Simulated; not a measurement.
**Single-point calculation of Mo₁₈Te₃₆F (part 1 of 2)**

Mo₁₈Te₃₆F (defect cell, 55 atoms in the cell), computed with DFT PBE, scalar-relativistic, plane waves, PAW, spin-polarised.

The structure derives from an entry of the Crystallography Open Database.

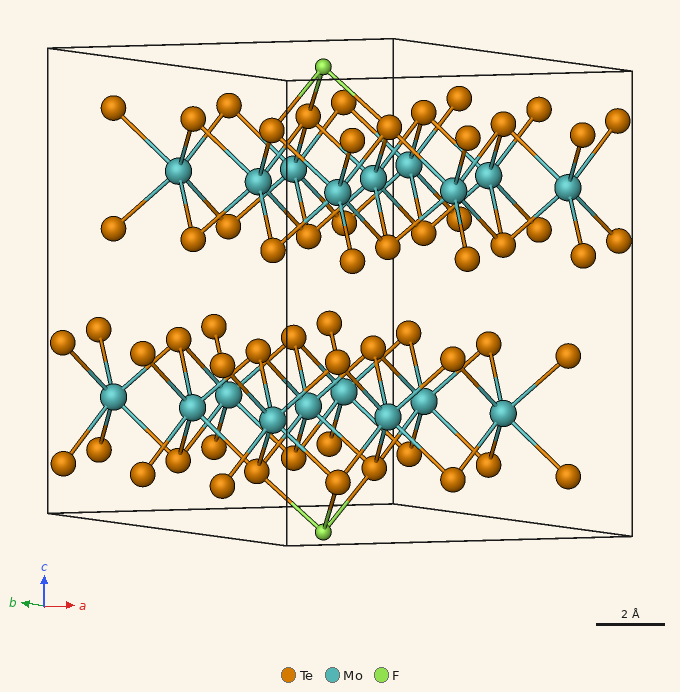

The structure as given in the input (ball-and-stick view of the cell of the calculation, seen at an oblique angle; bonded neighbours outside the cell are drawn too).

### The input
```yaml
crystal:
  lattice:
    - [10.5546, 0.0, 0.0]
    - [-5.2773, 9.140552, 0.0]
    - [0.0, 0.0, 13.9736]
  atoms:
    - { symbol: Te, position: [0.1133179989, 0.2206522106, 0.6173490653] }
    - { symbol: Te, position: [0.112704219, 0.5535707351, 0.6177693557] }
    - { symbol: Te, position: [0.1125573817, 0.8870677661, 0.6175741515] }
    - { symbol: Te, position: [0.4455167673, 0.2207534679, 0.6174755324] }
    - { symbol: Te, position: [0.4456289113, 0.5529610042, 0.6173464005] }
    - { symbol: Te, position: [0.4445098859, 0.8864842227, 0.6153267186] }
    - { symbol: Te, position: [0.7797992808, 0.2217680966, 0.6153252359] }
    - { symbol: Te, position: [0.7792122671, 0.5537264218, 0.6175788] }
    - { symbol: Te, position: [0.7798086624, 0.8864737732, 0.6154698252] }
    - { symbol: Te, position: [0.2214139208, 0.1052777858, 0.124594699] }
    - { symbol: Te, position: [0.22145533, 0.4448060771, 0.1244624589] }
    - { symbol: Te, position: [0.2224245138, 0.7755281364, 0.1247206792] }
    - { symbol: Te, position: [0.5567873218, 0.1094829098, 0.1232505082] }
    - { symbol: Te, position: [0.560985942, 0.4448550605, 0.124587062] }
    - { symbol: Te, position: [0.5568208469, 0.7760821905, 0.123220303] }
    - { symbol: Te, position: [0.8901846295, 0.10945341, 0.1232103093] }
    - { symbol: Te, position: [0.8907420906, 0.4438443491, 0.1247314932] }
    - { symbol: Te, position: [0.8906708205, 0.7755965016, 0.1246495407] }
    - { symbol: Te, position: [0.1085823979, 0.2184212939, 0.8755010743] }
    - { symbol: Te, position: [0.1126274276, 0.5536478712, 0.876720766] }
    - { symbol: Te, position: [0.1124798205, 0.8870613174, 0.8769102505] }
    - { symbol: Te, position: [0.4480427353, 0.2182302837, 0.8752922158] }
    - { symbol: Te, position: [0.4478639022, 0.557699199, 0.8754988003] }
    - { symbol: Te, position: [0.4468742273, 0.887555982, 0.8754556131] }
    - { symbol: Te, position: [0.7787253253, 0.2194056653, 0.8754597248] }
    - { symbol: Te, position: [0.7792224549, 0.5538055677, 0.8769070953] }
    - { symbol: Te, position: [0.7785684715, 0.8877076386, 0.8752052382] }
    - { symbol: Te, position: [0.2239294733, 0.1102652995, 0.3826680315] }
    - { symbol: Te, position: [0.2239309037, 0.4423341132, 0.3826769844] }
    - { symbol: Te, position: [0.22476363, 0.7767364338, 0.3846485948] }
    - { symbol: Te, position: [0.5567545808, 0.1095084686, 0.3824626817] }
    - { symbol: Te, position: [0.5560027439, 0.4423421924, 0.3826776001] }
    - { symbol: Te, position: [0.556748017, 0.7758732852, 0.3824105955] }
    - { symbol: Te, position: [0.8903942311, 0.109520278, 0.3824230313] }
    - { symbol: Te, position: [0.8895427333, 0.4415163138, 0.3846454807] }
    - { symbol: Te, position: [0.8894900836, 0.7767808132, 0.3846738013] }
    - { symbol: Mo, position: [0.1126984021, 0.2207221425, 0.252629982] }
    - { symbol: Mo, position: [0.111567654, 0.5547144958, 0.2559183475] }
    - { symbol: Mo, position: [0.1114441722, 0.8854069494, 0.2558641257] }
    - { symbol: Mo, position: [0.4455908855, 0.2206936518, 0.2526728943] }
    - { symbol: Mo, position: [0.4455368732, 0.5535546821, 0.2526305945] }
    - { symbol: Mo, position: [0.4456697302, 0.8871923256, 0.2533738769] }
    - { symbol: Mo, position: [0.7790852943, 0.2205949911, 0.2533825037] }
    - { symbol: Mo, position: [0.7808502633, 0.5548220125, 0.2558658258] }
    - { symbol: Mo, position: [0.7791321987, 0.887154657, 0.2533035869] }
    - { symbol: Mo, position: [0.2236932865, 0.1093299717, 0.7473868899] }
    - { symbol: Mo, position: [0.223969523, 0.4423133068, 0.7473128622] }
    - { symbol: Mo, position: [0.2237706649, 0.7761212064, 0.7467445091] }
    - { symbol: Mo, position: [0.5580076081, 0.1082764734, 0.7442117934] }
    - { symbol: Mo, position: [0.5569464076, 0.4425809419, 0.7473867147] }
    - { symbol: Mo, position: [0.5576437814, 0.7776475413, 0.7441567343] }
    - { symbol: Mo, position: [0.8886299143, 0.1086348096, 0.7441595354] }
    - { symbol: Mo, position: [0.8901526121, 0.4425003585, 0.7467464222] }
    - { symbol: Mo, position: [0.8903215681, 0.7759679159, 0.7466466454] }
    - { symbol: F, position: [0.335113502, 0.331148378, -0.0002110936] }
magnetization:
  spin_polarized: true
basis:
  ecutwfc: 420
  fft_grid_basis: typed
kpoints:
  mp_grid: { grid: [3, 3, 1] }
hamiltonian:
  xc: pbe
  pseudopotentials: { kind: paw }
scf:
  occupations: { method: gaussian, width: 0.05 }
  n_extra_bands: 20
output:
  forces: true
  stress: false
  eigenvalues: true
  bader: false
  write_density: false
  volumetric_format: npy
  populations: true
  band_densities:
    - { e_range: [-0.25, 0.25] }
    - { e_range: [-1.2, 0.0] }
    - { e_range: [0.0, 1.2] }
  dos:
    e_range: [-30, 8]
    de: 0.02
    method: { smearing: { sigma: 0.03, scheme: gaussian } }
    projected: { site_lists: { F: [F], Mo: [Mo], Te: [Te] } }
checkpoint:
  read: start.run
  write: ck
  compress: false
  write_wavefunctions: false
  write_every: 100000
```

Run on 8 threads of Intel Xeon (Granite Rapids), 32 GiB of memory available, shared host.

Command:
```bash
dft run input.yaml --threads 8 --pin off --max-ram 16384MiB --backend cpu --events-out ev --progress --plain --runs-dir out
```

### Log
```
Warning: at least one further symmetry operation maps every atom of the structure, as the run holds it, onto an atom to within 2.60e-5 (fractional), and is not used: no operation is sought that the atoms, as the run holds them, miss by more than 2.00e-5, twice crystal.symmetry.tolerance (1.0e-5). The run uses 1 unitary operations. The run imposes no operation that its atoms and lattice do not hold. Figures that only the operations left out would make equal are not made equal, and some can differ by far more than the structure misses those operations by: interpolated phonon frequencies and what the tetrahedron methods give by atom among them (crystal.symmetry.tolerance lists what is known). If the more symmetric structure is meant (of a frozen-density pass: in the run whose state it reads), write the positions to more decimals or symmetrise them. If the atoms are displaced on purpose, the operation is rightly left out
Warning: checkpoint.read: spin seed differs: saved 7f4ea2ca7b08…, current 3837859d049a…; the loaded state replaces the seed-built initial guess (but the starting_ns of a DFT+U solve that opens without the state's occupation matrices), so the run may converge into the producing seed's basin, or, where the symmetry group that follows from this deck's starting moments and starting_ns does not hold the saved magnetisation, lose that magnetisation at its first build. Where atoms have moved since the state was saved, this difference can also decide whether moments are moved with them. A self-consistent run of this deck without the state starts from its starting moments and, under a DFT+U term, its starting_ns
scf.n_extra_bands = 20 over 418 filled bands (N_el = 835.0): the run solves 438 bands
Engine: dft, x86_64-unknown-linux-gnu
Pseudopotentials: kind: paw
Pseudopotential: Te, paw, valence charge 16, recommended cutoff 420 eV (normal), Te.paw
Pseudopotential: Mo, paw, valence charge 14, recommended cutoff 420 eV (normal), Mo.paw
Pseudopotential: F, paw, valence charge 7, recommended cutoff 420 eV (normal), F.paw
Functional definition: PBE
  parameter kappa = 0.804
  parameter beta = 0.06672455060314922
  exchange = pbe_x(kappa = kappa, mu = beta*pi^2/3)
  correlation = pbe_c(beta = beta)
Crystal: 55 atoms, lattice volume = 1348.101 Å³
Basis set: ecut = 420 eV, 26369 PW (Γ), exchange–correlation on 144×144×192 points (8 copies of the dense FFT grid, shifted against one another)
Bands: 438, of which v1, the nominal top of the filled ones, is band 418 counted from 1 (417 counted from 0)
Symmetry: 1 space group operations
Space group: P1 (ITA 1), of the structure as read, at distance tolerance 1.1e-4 Å
k-points: 5 of 9 (time reversal used)
Non-local potential: Te, projectors of the file, l = 0: 2, l = 1: 2, l = 2: 2, l = 3: 2
Non-local potential: Mo, projectors of the file, l = 0: 3, l = 1: 2, l = 2: 2, l = 3: 1
Non-local potential: F, projectors of the file, l = 0: 2, l = 1: 2, l = 2: 1
PAW form: soft (Blöchl's): semilocal exchange-correlation on the pseudo side does not see the compensation charge
PAW one-centre angular grid: Te, 590 points (default); XC on 64 Gauss nodes
PAW one-centre angular grid: Mo, 590 points (default); XC on 64 Gauss nodes
PAW one-centre angular grid: F, 110 points (default); XC on 64 Gauss nodes
Initial density: read from a saved state, or passed on in memory by an earlier SCF of this step, an earlier step, the calling program or the single point that the run made first
Stability of the state it starts from, as read at its close in the collinear treatment: not read negative (Ritz values of 1 − χ₀K, real part plus size of imaginary part, from 1.0 to 1.1, by its mixing steps under no symmetry); its run was given moments
Initial wavefunctions: pseudopotential atomic-orbital guess
Functional: x = pbe(κ = 0.804, μ = 0.2195149727645171), c = pbe(β = 0.06672455060314922)
iter 1 solved again at ethr=3.96e-8 eV; its pass at ethr=3.10e-3 eV (dr2=3.30e-4 eV) is discarded
SCF iter   1: F=—  HF=-341307.045589 eV  |F-HF|=—  |Δ(HF+E_count)|=         —  Δρ=5.55e-7 (↑5.55e-7 ↓5.47e-7)  dr2=9.97e-8  dr2_m=7.47e-12  M=-0.000 μB ∫|m|=0.000 μB  β_m=0.30  ethr=3.96e-8  ⟨swp⟩=5.2  Hψ=35036  notcnv=0
preconditioner: auto → Kerker (q_TF=auto, 2.519 Å⁻¹)  [metal: Δε(μ)=0.035 eV  Ē_g=5.808 eV  σ=0.050 eV  W_gap=0.35  n_scr=364 (ndim 8)  ℏωp=18.3 eV  f_vac=0.017  D(μ)=18.91/eV (n_scr^D=96)]
spin=Collinear: Kerker preconditioning applied to the charge; magnetization (m = ρ↑ − ρ↓) channel mixes plain (no charge-response kernel on spin).
SCF iter   2: F=—  HF=-341307.047334 eV  |F-HF|=—  |Δ(HF+E_count)|=   1.75e-3  Δρ=3.26e-7 (↑3.26e-7 ↓3.24e-7)  dr2=5.77e-8  dr2_m=4.98e-12  M=-0.000 μB ∫|m|=0.000 μB  β_m=0.41  ethr=1.19e-11  ⟨swp⟩=3.8  Hψ=13976  notcnv=0
SCF iter   3: F=-341307.047334 eV  HF=-341307.047334 eV  |F-HF|=2.99e-8  |Δ(HF+E_count)|=  8.15e-10  Δρ=2.57e-7 (↑2.55e-7 ↓2.57e-7)  dr2=3.76e-8  dr2_m=1.84e-12  M=-0.000 μB ∫|m|=0.000 μB  ethr=6.91e-12  ⟨swp⟩=1.0  Hψ=8802  notcnv=0
SCF 1 converged in 3 iterations: F = -341307.047334 eV  dr2 = 3.76e-8
  greatest PAW one-centre occupation: 0.998 electrons in one spin orbital (limit 2), on the Mo atom at site 48 (counted from 0), in its partial waves of l = 0
NSCF: frozen V_eff on 5 k-points
SCF converged after 3 iterations
Magnetization: -0.0000 μB (417.5000 up, 417.5000 down)
Absolute magnetization: 0.0000 μB (∫|ρ↑−ρ↓|, with the PAW one-centre terms)
Spin contamination: 0.0000 ħ² per cell (⟨S²⟩ above its minimum at these occupations)
Per-site moments (μB) at R_I (Å): [(2.5135543428155046e-9, 1.1189305186563852), (7.155597633279813e-9, 1.1210751668019865), (7.728610665198924e-9, 1.1205594862246613), (8.259750826621719e-9, 1.1194492648257504), (2.811496416569845e-9, 1.1189256118456112), (1.038618232116442e-8, 1.1186489980091165), (8.737199784574828e-9, 1.118652775002407), (7.953492099286431e-9, 1.1205577253011871), (6.882562748035294e-9, 1.118927925581059), (8.434270733467268e-9, 1.1148228551518728), (-8.681551050108273e-9, 1.1184964456116828), (1.1352451993795953e-8, 1.121809216147402), (5.042504714874646e-9, 1.1223822175893092), (8.49236664589932e-9, 1.114799837814605), (1.7962473453165897e-9, 1.1226749344609357), (2.1447242525948206e-9, 1.1226721431882496), (1.2882804506121968e-8, 1.1218126077696045), (1.6398540147168834e-8, 1.121392540996694), (-1.1990365711553345e-8, 1.1148030367528363), (2.010060174700229e-9, 1.1230861288918015), (5.113343629366724e-9, 1.12237917390618), (1.260118203775831e-8, 1.1136018947567616), (-1.039095500353558e-8, 1.1148683126347023), (1.3578016464257191e-8, 1.1216293631317318), (1.3733785995107346e-8, 1.1216126860301625), (4.733533976805839e-9, 1.122388558731319), (9.889792427324794e-9, 1.122149698058662), (8.464345957710927e-9, 1.11939109572584), (3.9098793073857744e-9, 1.1188930746519274), (9.18114128605984e-9, 1.1186875268372996), (7.216605394626673e-9, 1.1208484616191192), (8.372219758311875e-9, 1.1193897678783684), (7.272523001577659e-9, 1.1208782189134245), (6.078540582850837e-9, 1.1208542023230845), (8.457989507931622e-9, 1.118684049239527), (1.04198348060061e-8, 1.1188062444326279), (-8.768104473794444e-8, 1.1221489665755093), (2.0545090823083122e-8, 1.118684049239527), (-1.4833015444835e-7, 1.1188062444326279), (3.740559618370176e-8, 1.122342159877555), (-1.8867598267365524e-8, 1.1221490633894122), (-1.032786798400797e-7, 1.1208484616191192), (-2.7179624640147835e-8, 1.1208542023230845), (-2.1664999536263665e-7, 1.1188125951452104), (6.699227083418303e-8, 1.121105230619784), (-3.130958359218976e-8, 1.1221901060676807), (8.90053774436058e-8, 1.1219711459334636), (-1.0300678474371445e-7, 1.1207201302506313), (-8.544610064468305e-8, 1.1186489980091165), (-8.932194243519866e-8, 1.1221940690926258), (-7.372780469530837e-8, 1.1189228434738634), (-1.2097098200088392e-7, 1.1189205581370378), (-4.346783572003368e-8, 1.1207281800413247), (3.085596624794429e-8, 1.1205577253011871), (-1.9404789401599574e-7, 1.1136018947567616)]
Free energy (F): -341307.047334 eV
Harris-Foulkes:  -341307.047334 eV  (|F-HF|=2.99e-8)
Internal energy: -341307.023697 eV  (E = F + TS)
E sigma→0 (E₀):  -341307.035516 eV
Entropy (-TS):   -0.023638 eV (-0.430 meV/atom)
Fermi energy:    12.483040 eV
--- Per-component energies (eV) ---
  E_band       = -10227.729877
  E_kinetic    = 14691.859801
  E_local      = -65905.436129  (includes V_loc(G=0)·N_el)
  E_nonlocal   = -8500.879375
  E_hartree    = 36920.897008
  E_xc         = -7873.870514
  E_vxc        = -7997.647034  (∫ρ·V_xc dr)
  E_paw        = -225684.641419  (= ΣΔE_a)
  E_vpaw       = -16357.419855  (= ΣTr[D̂ρ^β])
  E_aug_tail   = -0.003497  (compensation charges beyond the density's cutoff)
  E_ewald      = -84954.949573
  E_smearing   = -0.023638  (= −TS)
  E_closure    = -0.000000  (closes the sum)
  Σ components = -341307.047334   (vs F -341307.047334, Δ=0.00e0)
--- Forces (eV/Å), atoms counted from 1 ---
  atom   1  Te     0.00540768     0.00253715    -0.00433747
  atom   2  Te    -0.00458808     0.00259305    -0.00320998
  atom   3  Te     0.00056502     0.00818704     0.00080216
  atom   4  Te     0.00048600     0.00006714    -0.00263671
  atom   5  Te     0.00045453    -0.00604324    -0.00422797
  atom   6  Te     0.00576929    -0.00606338     0.00170474
  atom   7  Te     0.00775308    -0.00195533     0.00175029
  atom   8  Te    -0.00659504    -0.00488397     0.00060035
  atom   9  Te    -0.00347295     0.00192365    -0.00459465
  atom  10  Te     0.00272406     0.01094212    -0.00688124
  atom  11  Te     0.01044506    -0.00594227     0.00455652
  atom  12  Te     0.00096906     0.00068698     0.00435687
  atom  13  Te     0.00537404    -0.00249650    -0.00165634
  atom  14  Te    -0.00780034    -0.00768562    -0.00652488
  atom  15  Te    -0.00111851     0.00079861     0.00040182
  atom  16  Te    -0.00109427     0.00040388     0.00111051
  atom  17  Te    -0.00023164    -0.00118421     0.00398836
  atom  18  Te     0.00498692    -0.00296398     0.00177676
  atom  19  Te     0.00559118    -0.00735790    -0.00105348
  atom  20  Te    -0.00092583     0.00062591     0.00020508
  atom  21  Te    -0.00003459    -0.00349845    -0.00300560
  atom  22  Te    -0.01339005     0.00798665     0.01880492
  atom  23  Te     0.00892021    -0.00134542    -0.00075043
  atom  24  Te     0.00303561    -0.00100953    -0.00605803
  atom  25  Te     0.00215677    -0.00234666    -0.00608150
  atom  26  Te     0.00285476     0.00147772    -0.00284463
  atom  27  Te     0.00876039    -0.00496795     0.00119214
  atom  28  Te    -0.00161434    -0.00258596    -0.00102023
  atom  29  Te     0.00156739    -0.00104484     0.00469520
  atom  30  Te     0.00098349    -0.00065980     0.00421444
  atom  31  Te    -0.00169370     0.00142826    -0.00446360
  atom  32  Te     0.00147872     0.00259225    -0.00146311
  atom  33  Te     0.00093534     0.00125925    -0.00507892
  atom  34  Te    -0.00023762    -0.00138667    -0.00539861
  atom  35  Te     0.00084172    -0.00080060     0.00449186
  atom  36  Te     0.00415826    -0.00246527     0.00151691
  atom  37  Mo    -0.00556595    -0.00419867     0.00889902
  atom  38  Mo    -0.00011686     0.00010194    -0.02564370
  atom  39  Mo    -0.00022164    -0.00105666    -0.00322466
  atom  40  Mo     0.00715548    -0.00446913     0.00786678
  atom  41  Mo     0.00159848     0.00703045     0.00869850
  atom  42  Mo    -0.00159915    -0.00050122    -0.01188631
  atom  43  Mo    -0.00119779     0.00113428    -0.01309903
  atom  44  Mo     0.00059789     0.00112455    -0.00338036
  atom  45  Mo    -0.00577694     0.00313038     0.00093258
  atom  46  Mo    -0.00956404     0.00231525    -0.01054681
  atom  47  Mo    -0.01376404     0.00790506     0.00417204
  atom  48  Mo     0.00211038    -0.00227375     0.00554585
  atom  49  Mo     0.00022116    -0.00019021    -0.00483116
```

Time and hardware: the run behind this (55 atoms in its input, 3 SCF iterations) took 17 min of wall time on 8 threads of Intel Xeon 6975P-C (Granite Rapids). The machine was shared, so the time is rough. The program was a development build.
